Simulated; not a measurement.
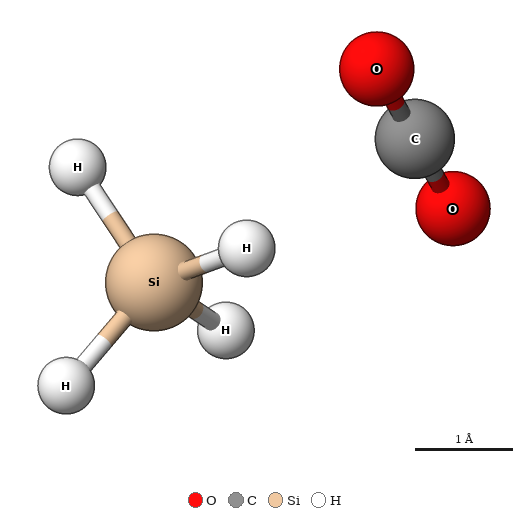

The structure as given in the input (ball-and-stick view, seen at a tilt). Bond lengths as drawn: C–O 1.16 Å and H–Si 1.48 to 1.49 Å.

## Molecular dynamics, with input and output: CH$_{4}$O$_{2}$Si (part 1 of 2)

System: CH$_{4}$O$_{2}$Si.
Method: RKS PBE0-D4/def2-SVP.

### Input file
```yaml
crystal:
  periodic: [false, false, false]
  atoms:
    - {symbol: O, position_ang: [-0.373305, -1.270539, -2.761516]}
    - {symbol: C, position_ang: [-0.295796, -0.184639, -2.372251]}
    - {symbol: O, position_ang: [-0.218371, 0.903081, -1.984632]}
    - {symbol: Si, position_ang: [0.177685, 0.115262, 1.424452]}
    - {symbol: H, position_ang: [-0.997149, 1.019521, 1.366043]}
    - {symbol: H, position_ang: [1.403058, 0.854216, 1.032039]}
    - {symbol: H, position_ang: [-0.029853, -1.024328, 0.492434]}
    - {symbol: H, position_ang: [0.333730, -0.412674, 2.803332]}
basis:
  gaussian: {orbitals: def2-SVP}
hamiltonian: {xc: pbe0, dispersion: d4}
md: {n_steps: 80, timestep: 0.25, temperature: 500, ensemble: nvt_langevin, seed: 518, friction: 0.01, initial_velocities: maxwell_boltzmann}
```

Machine: 4 threads of Arm Neoverse V2, 23 GiB of memory available, shared host.

Launched with:
```bash
dft run in.yaml --threads 4 --pin off --events-out ev --progress --plain --max-ram 9574MiB
```

### The program's output
```
Functional definition: PBE0
  name "PBE0"
  cite "Adamo & Barone, J. Chem. Phys. 110, 6158 (1999) doi:10.1063/1.478522"
  cite "Perdew, Burke & Ernzerhof, Phys. Rev. Lett. 77, 3865 (1996) doi:10.1103/PhysRevLett.77.3865"
  parent pbe
  parameter a = 0.25
  parameter kappa = 0.804
  parameter beta = 0.06672455060314922
  exchange = (1 - a)*pbe_x(kappa = kappa, mu = beta*pi^2/3) + a*exact_x
  correlation = pbe_c(beta = beta)
838 factors; integrals over basis functions are off by at most 3.8e-4 eV
mean field evaluation 1: about -13055.6475 eV, gradient 4.3e1 eV
mean field evaluation 2: about -13051.9415 eV, gradient 6.4e1 eV
mean field evaluation 4: about -13058.6503 eV, gradient 7.4e-1 eV
mean field evaluation 8: about -13058.6784 eV, gradient 2.1e-2 eV
mean field -13058.67842639 eV, -479.8975806798 hartree, gradient 1.1e-5 eV, S^2 0.000000; 0 other end points of the search recorded, 0 dependent functions left out
the calculation of the forces begins
reference -13058.67844846 eV, -479.8975814906 hartree; 20, 20 occupied and 60, 60 virtual orbitals, 838 factors
md step     0: t =     0.00 fs  T =   437.5 K  F+E_penalty+E_count = -13058.76573615 eV  E_kin = 0.452410 eV  (23 SCF iters)
these checks for a lower state are left out or cut short: starts, cluster_reference, orbital_swaps, neighbouring_geometries, increment
838 factors; integrals over basis functions are off by at most 3.8e-4 eV
mean field evaluation 16: about -13058.6769 eV, gradient 5.0e-1 eV
mean field -13058.67758100 eV, -479.8975496122 hartree, gradient 1.1e-5 eV, S^2 0.000000; 0 other end points of the search recorded, 0 dependent functions left out
the calculation of the forces begins
reference -13058.67760307 eV, -479.8975504231 hartree; 20, 20 occupied and 60, 60 virtual orbitals, 838 factors
md step     1: t =     0.25 fs  T =   437.6 K  F+E_penalty+E_count = -13058.76487196 eV  E_kin = 0.452501 eV  (24 SCF iters)
[... from here on the SCF iterations and repeated set-up lines of each step are left out, up to the last step ...]
md step     2: t =     0.50 fs  T =   427.1 K  F+E_penalty+E_count = -13058.76309796 eV  E_kin = 0.441656 eV  (24 SCF iters)
md step     3: t =     0.75 fs  T =   403.7 K  F+E_penalty+E_count = -13058.76074339 eV  E_kin = 0.417466 eV  (24 SCF iters)
md step     4: t =     1.00 fs  T =   410.1 K  F+E_penalty+E_count = -13058.75787340 eV  E_kin = 0.424069 eV  (23 SCF iters)
md step     5: t =     1.25 fs  T =   403.8 K  F+E_penalty+E_count = -13058.75440364 eV  E_kin = 0.417514 eV  (23 SCF iters)
md step     6: t =     1.50 fs  T =   404.2 K  F+E_penalty+E_count = -13058.75028184 eV  E_kin = 0.417933 eV  (23 SCF iters)
md step     7: t =     1.75 fs  T =   386.9 K  F+E_penalty+E_count = -13058.74581808 eV  E_kin = 0.400106 eV  (23 SCF iters)
md step     8: t =     2.00 fs  T =   385.9 K  F+E_penalty+E_count = -13058.74120528 eV  E_kin = 0.399007 eV  (23 SCF iters)
md step     9: t =     2.25 fs  T =   393.8 K  F+E_penalty+E_count = -13058.73606896 eV  E_kin = 0.407222 eV  (23 SCF iters)
md step    10: t =     2.50 fs  T =   393.1 K  F+E_penalty+E_count = -13058.73051058 eV  E_kin = 0.406479 eV  (24 SCF iters)
md step    11: t =     2.75 fs  T =   385.2 K  F+E_penalty+E_count = -13058.72501848 eV  E_kin = 0.398278 eV  (24 SCF iters)
md step    12: t =     3.00 fs  T =   371.7 K  F+E_penalty+E_count = -13058.71979333 eV  E_kin = 0.384363 eV  (24 SCF iters)
md step    13: t =     3.25 fs  T =   344.4 K  F+E_penalty+E_count = -13058.71456843 eV  E_kin = 0.356149 eV  (24 SCF iters)
md step    14: t =     3.50 fs  T =   344.5 K  F+E_penalty+E_count = -13058.70923903 eV  E_kin = 0.356269 eV  (23 SCF iters)
md step    15: t =     3.75 fs  T =   326.8 K  F+E_penalty+E_count = -13058.70433997 eV  E_kin = 0.337886 eV  (23 SCF iters)
md step    16: t =     4.00 fs  T =   317.7 K  F+E_penalty+E_count = -13058.69974430 eV  E_kin = 0.328524 eV  (23 SCF iters)
md step    17: t =     4.25 fs  T =   322.4 K  F+E_penalty+E_count = -13058.69520005 eV  E_kin = 0.333352 eV  (23 SCF iters)
md step    18: t =     4.50 fs  T =   322.2 K  F+E_penalty+E_count = -13058.69064656 eV  E_kin = 0.333221 eV  (24 SCF iters)
md step    19: t =     4.75 fs  T =   330.3 K  F+E_penalty+E_count = -13058.68663867 eV  E_kin = 0.341555 eV  (25 SCF iters)
md step    20: t =     5.00 fs  T =   317.7 K  F+E_penalty+E_count = -13058.68339253 eV  E_kin = 0.328491 eV  (24 SCF iters)
md step    21: t =     5.25 fs  T =   312.9 K  F+E_penalty+E_count = -13058.68052077 eV  E_kin = 0.323542 eV  (24 SCF iters)
md step    22: t =     5.50 fs  T =   318.8 K  F+E_penalty+E_count = -13058.67776073 eV  E_kin = 0.329634 eV  (24 SCF iters)
md step    23: t =     5.75 fs  T =   313.4 K  F+E_penalty+E_count = -13058.67509752 eV  E_kin = 0.324041 eV  (24 SCF iters)
md step    24: t =     6.00 fs  T =   299.6 K  F+E_penalty+E_count = -13058.67253230 eV  E_kin = 0.309790 eV  (24 SCF iters)
md step    25: t =     6.25 fs  T =   289.5 K  F+E_penalty+E_count = -13058.67010957 eV  E_kin = 0.299332 eV  (24 SCF iters)
md step    26: t =     6.50 fs  T =   298.5 K  F+E_penalty+E_count = -13058.66824444 eV  E_kin = 0.308652 eV  (24 SCF iters)
md step    27: t =     6.75 fs  T =   301.8 K  F+E_penalty+E_count = -13058.66715548 eV  E_kin = 0.312035 eV  (24 SCF iters)
md step    28: t =     7.00 fs  T =   306.6 K  F+E_penalty+E_count = -13058.66706451 eV  E_kin = 0.317079 eV  (23 SCF iters)
md step    29: t =     7.25 fs  T =   309.8 K  F+E_penalty+E_count = -13058.66754344 eV  E_kin = 0.320357 eV  (23 SCF iters)
md step    30: t =     7.50 fs  T =   294.0 K  F+E_penalty+E_count = -13058.66819129 eV  E_kin = 0.304043 eV  (23 SCF iters)
md step    31: t =     7.75 fs  T =   307.8 K  F+E_penalty+E_count = -13058.66913898 eV  E_kin = 0.318268 eV  (22 SCF iters)
md step    32: t =     8.00 fs  T =   299.1 K  F+E_penalty+E_count = -13058.67020592 eV  E_kin = 0.309247 eV  (23 SCF iters)
md step    33: t =     8.25 fs  T =   308.1 K  F+E_penalty+E_count = -13058.67124688 eV  E_kin = 0.318594 eV  (23 SCF iters)
md step    34: t =     8.50 fs  T =   307.8 K  F+E_penalty+E_count = -13058.67205871 eV  E_kin = 0.318322 eV  (23 SCF iters)
md step    35: t =     8.75 fs  T =   286.5 K  F+E_penalty+E_count = -13058.67252384 eV  E_kin = 0.296237 eV  (23 SCF iters)
md step    36: t =     9.00 fs  T =   296.4 K  F+E_penalty+E_count = -13058.67248863 eV  E_kin = 0.306484 eV  (23 SCF iters)
md step    37: t =     9.25 fs  T =   309.5 K  F+E_penalty+E_count = -13058.67202232 eV  E_kin = 0.320026 eV  (23 SCF iters)
md step    38: t =     9.50 fs  T =   305.7 K  F+E_penalty+E_count = -13058.67173014 eV  E_kin = 0.316106 eV  (23 SCF iters)
md step    39: t =     9.75 fs  T =   301.9 K  F+E_penalty+E_count = -13058.67123728 eV  E_kin = 0.312228 eV  (23 SCF iters)
md step    40: t =    10.00 fs  T =   296.5 K  F+E_penalty+E_count = -13058.67022337 eV  E_kin = 0.306608 eV  (22 SCF iters)
md step    41: t =    10.25 fs  T =   278.2 K  F+E_penalty+E_count = -13058.66862736 eV  E_kin = 0.287635 eV  (25 SCF iters)
md step    42: t =    10.50 fs  T =   278.7 K  F+E_penalty+E_count = -13058.66683919 eV  E_kin = 0.288148 eV  (23 SCF iters)
md step    43: t =    10.75 fs  T =   282.6 K  F+E_penalty+E_count = -13058.66530229 eV  E_kin = 0.292275 eV  (23 SCF iters)
md step    44: t =    11.00 fs  T =   287.2 K  F+E_penalty+E_count = -13058.66422043 eV  E_kin = 0.297021 eV  (23 SCF iters)
md step    45: t =    11.25 fs  T =   290.1 K  F+E_penalty+E_count = -13058.66379377 eV  E_kin = 0.300019 eV  (23 SCF iters)
md step    46: t =    11.50 fs  T =   297.1 K  F+E_penalty+E_count = -13058.66382721 eV  E_kin = 0.307244 eV  (23 SCF iters)
md step    47: t =    11.75 fs  T =   299.1 K  F+E_penalty+E_count = -13058.66417631 eV  E_kin = 0.309318 eV  (22 SCF iters)
md step    48: t =    12.00 fs  T =   313.6 K  F+E_penalty+E_count = -13058.66490742 eV  E_kin = 0.324260 eV  (22 SCF iters)
md step    49: t =    12.25 fs  T =   289.1 K  F+E_penalty+E_count = -13058.66570994 eV  E_kin = 0.298954 eV  (23 SCF iters)
md step    50: t =    12.50 fs  T =   291.8 K  F+E_penalty+E_count = -13058.66651408 eV  E_kin = 0.301718 eV  (23 SCF iters)
md step    51: t =    12.75 fs  T =   286.7 K  F+E_penalty+E_count = -13058.66713478 eV  E_kin = 0.296522 eV  (23 SCF iters)
md step    52: t =    13.00 fs  T =   278.2 K  F+E_penalty+E_count = -13058.66741560 eV  E_kin = 0.287679 eV  (22 SCF iters)
md step    53: t =    13.25 fs  T =   284.2 K  F+E_penalty+E_count = -13058.66738547 eV  E_kin = 0.293933 eV  (22 SCF iters)
md step    54: t =    13.50 fs  T =   291.9 K  F+E_penalty+E_count = -13058.66712744 eV  E_kin = 0.301845 eV  (23 SCF iters)
md step    55: t =    13.75 fs  T =   289.6 K  F+E_penalty+E_count = -13058.66723091 eV  E_kin = 0.299477 eV  (23 SCF iters)
md step    56: t =    14.00 fs  T =   279.9 K  F+E_penalty+E_count = -13058.66848444 eV  E_kin = 0.289449 eV  (23 SCF iters)
md step    57: t =    14.25 fs  T =   275.2 K  F+E_penalty+E_count = -13058.67067012 eV  E_kin = 0.284546 eV  (23 SCF iters)
md step    58: t =    14.50 fs  T =   260.1 K  F+E_penalty+E_count = -13058.67344752 eV  E_kin = 0.268924 eV  (23 SCF iters)
md step    59: t =    14.75 fs  T =   273.2 K  F+E_penalty+E_count = -13058.67693553 eV  E_kin = 0.282556 eV  (23 SCF iters)
md step    60: t =    15.00 fs  T =   295.7 K  F+E_penalty+E_count = -13058.68066145 eV  E_kin = 0.305786 eV  (23 SCF iters)
md step    61: t =    15.25 fs  T =   295.1 K  F+E_penalty+E_count = -13058.68471760 eV  E_kin = 0.305163 eV  (23 SCF iters)
md step    62: t =    15.50 fs  T =   307.7 K  F+E_penalty+E_count = -13058.68909391 eV  E_kin = 0.318187 eV  (23 SCF iters)
md step    63: t =    15.75 fs  T =   317.8 K  F+E_penalty+E_count = -13058.69366848 eV  E_kin = 0.328616 eV  (25 SCF iters)
md step    64: t =    16.00 fs  T =   321.1 K  F+E_penalty+E_count = -13058.69833265 eV  E_kin = 0.332038 eV  (23 SCF iters)
md step    65: t =    16.25 fs  T =   340.3 K  F+E_penalty+E_count = -13058.70297222 eV  E_kin = 0.351946 eV  (23 SCF iters)
md step    66: t =    16.50 fs  T =   326.5 K  F+E_penalty+E_count = -13058.70733673 eV  E_kin = 0.337618 eV  (23 SCF iters)
md step    67: t =    16.75 fs  T =   301.2 K  F+E_penalty+E_count = -13058.71135152 eV  E_kin = 0.311467 eV  (23 SCF iters)
md step    68: t =    17.00 fs  T =   316.1 K  F+E_penalty+E_count = -13058.71500026 eV  E_kin = 0.326911 eV  (23 SCF iters)
md step    69: t =    17.25 fs  T =   317.5 K  F+E_penalty+E_count = -13058.71765308 eV  E_kin = 0.328298 eV  (23 SCF iters)
md step    70: t =    17.50 fs  T =   329.5 K  F+E_penalty+E_count = -13058.71936182 eV  E_kin = 0.340716 eV  (23 SCF iters)
md step    71: t =    17.75 fs  T =   325.2 K  F+E_penalty+E_count = -13058.72038060 eV  E_kin = 0.336325 eV  (23 SCF iters)
md step    72: t =    18.00 fs  T =   324.6 K  F+E_penalty+E_count = -13058.72045035 eV  E_kin = 0.335640 eV  (23 SCF iters)
md step    73: t =    18.25 fs  T =   319.2 K  F+E_penalty+E_count = -13058.71968361 eV  E_kin = 0.330115 eV  (23 SCF iters)
md step    74: t =    18.50 fs  T =   324.6 K  F+E_penalty+E_count = -13058.71816046 eV  E_kin = 0.335640 eV  (23 SCF iters)
md step    75: t =    18.75 fs  T =   321.5 K  F+E_penalty+E_count = -13058.71581504 eV  E_kin = 0.332467 eV  (23 SCF iters)
md step    76: t =    19.00 fs  T =   331.2 K  F+E_penalty+E_count = -13058.71285489 eV  E_kin = 0.342486 eV  (23 SCF iters)
md step    77: t =    19.25 fs  T =   322.1 K  F+E_penalty+E_count = -13058.70953045 eV  E_kin = 0.333069 eV  (23 SCF iters)
md step    78: t =    19.50 fs  T =   317.1 K  F+E_penalty+E_count = -13058.70602977 eV  E_kin = 0.327946 eV  (23 SCF iters)
md step    79: t =    19.75 fs  T =   323.5 K  F+E_penalty+E_count = -13058.70233260 eV  E_kin = 0.334478 eV  (23 SCF iters)
these checks for a lower state are left out or cut short: starts, cluster_reference, orbital_swaps, neighbouring_geometries, increment
838 factors; integrals over basis functions are off by at most 3.2e-4 eV
mean field -13058.61314119 eV, -479.8951814929 hartree, gradient 1.4e-5 eV, S^2 0.000000; 0 other end points of the search recorded, 0 dependent functions left out
the calculation of the forces begins
reference -13058.61316370 eV, -479.8951823201 hartree; 20, 20 occupied and 60, 60 virtual orbitals, 838 factors
838 factors; integrals over basis functions are off by at most 3.2e-4 eV
mean field evaluation 544: about -13051.5784 eV, gradient 6.5e1 eV
mean field -13058.61314119 eV, -479.8951814929 hartree, gradient 1.4e-5 eV, S^2 0.000000; 1 other end points of the search recorded, 0 dependent functions left out
the calculation of the forces begins
reference -13058.61316370 eV, -479.8951823201 hartree; 20, 20 occupied and 60, 60 virtual orbitals, 838 factors
md step    80: t =    20.00 fs  T =   315.8 K  F+E_penalty+E_count = -13058.69856926 eV  E_kin = 0.326551 eV  (25 SCF iters)
```

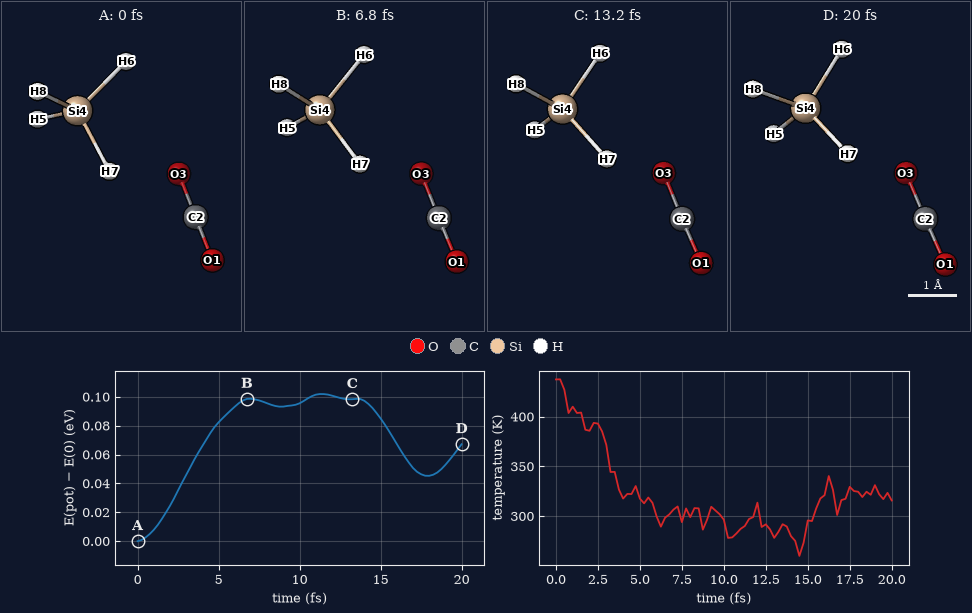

Frames of the molecular dynamics (ball-and-stick, seen at a tilt) above the curves, on which the letters mark them. The trajectory kept here has 81 frames over 20 fs. The temperature starts at 438 K, ranges from 260 to 438 K and averages 303 K over the second half. The potential energy ends 0.067 eV above its first value. After an unweighted best fit of the last frame on the first, the root-mean-square displacement is 0.27 Å, and H7 has moved furthest (0.46 Å).

```
Total energy: -13058.69859177 eV, -479.8983217436 hartree
Atom 0 at    -0.436045    -1.208992    -2.950561 Å, force     0.029490     0.506959     0.304507 eV/Å
Atom 1 at    -0.289906    -0.179230    -2.428374 Å, force     0.055458    -0.228758    -0.219344 eV/Å
Atom 2 at    -0.131015     0.852727    -1.917248 Å, force    -0.071488    -0.293759    -0.073481 eV/Å
Atom 3 at     0.141872     0.153237     1.452368 Å, force     0.064276     0.854217     0.382290 eV/Å
Atom 4 at    -1.113015     0.909416     1.045748 Å, force     0.321178    -0.486414    -0.068743 eV/Å
Atom 5 at     1.290470     1.157305     1.273816 Å, force    -0.412593    -0.625453     0.067487 eV/Å
Atom 6 at     0.401246    -1.130165     0.716829 Å, force    -0.124878     0.240448    -0.078621 eV/Å
Atom 7 at    -0.023559    -0.174040     2.920194 Å, force     0.138557     0.032761    -0.314096 eV/Å
Dipole moment:    -0.005111    -0.018873    -0.053452 e Å
```

### Trajectory as extended XYZ (Å, eV, eV/Å), 25 of the 81 frames kept, from step=0 to step=80
```
8
Properties=species:S:1:pos:R:3:forces:R:3 step=0 time_fs=0.0 energy=-13058.76574 temperature=437.5
O    -0.3733   -1.2705   -2.7615   -0.0192  -0.2759  -0.0891
C    -0.2958   -0.1846   -2.3723   -0.0039  -0.0280  -0.0258
O    -0.2184    0.9031   -1.9846    0.0254   0.3016   0.1351
Si    0.1777    0.1153    1.4245   -0.0018   0.0109  -0.0184
H    -0.9971    1.0195    1.3660   -0.1205   0.0901  -0.0059
H     1.4031    0.8542    1.0320    0.1254   0.0740  -0.0402
H    -0.0299   -1.0243    0.4924   -0.0208  -0.1198  -0.0950
H     0.3337   -0.4127    2.8033    0.0154  -0.0529   0.1394
8
Properties=species:S:1:pos:R:3:forces:R:3 step=3 time_fs=0.8 energy=-13058.76074 temperature=403.7
O    -0.3753   -1.2675   -2.7676   -0.0743  -0.7681  -0.2804
C    -0.2989   -0.1876   -2.3756    0.0854   0.6532   0.2442
O    -0.2165    0.8992   -1.9800   -0.0084   0.1132   0.0561
Si    0.1773    0.1155    1.4270    0.1268   0.3268   0.0143
H    -1.0015    1.0213    1.3357   -0.0499   0.0034   0.0415
H     1.4086    0.8676    1.0520    0.0219   0.0169  -0.0328
H    -0.0020   -1.0165    0.4954   -0.0486  -0.2758  -0.1838
H     0.3430   -0.3967    2.8105   -0.0530  -0.0695   0.1409
8
Properties=species:S:1:pos:R:3:forces:R:3 step=7 time_fs=1.8 energy=-13058.74582 temperature=386.9
O    -0.3780   -1.2643   -2.7751   -0.1393  -1.2628  -0.4869
C    -0.3033   -0.1904   -2.3796    0.1851   1.1811   0.4827
O    -0.2139    0.8928   -1.9737   -0.0427   0.0807   0.0232
Si    0.1767    0.1163    1.4304    0.3004   0.6332   0.0888
H    -1.0088    1.0215    1.2981    0.0497  -0.1053   0.1055
H     1.4172    0.8849    1.0762   -0.1373  -0.0678  -0.0225
H     0.0327   -1.0104    0.4970   -0.0645  -0.3980  -0.2305
H     0.3568   -0.3753    2.8255   -0.1514  -0.0610   0.0398
```

Cost: the run behind this (8 atoms in its input) needed 46 s (wall time) on 4 threads of Arm Neoverse V2. The machine was shared, and the program was a development build.
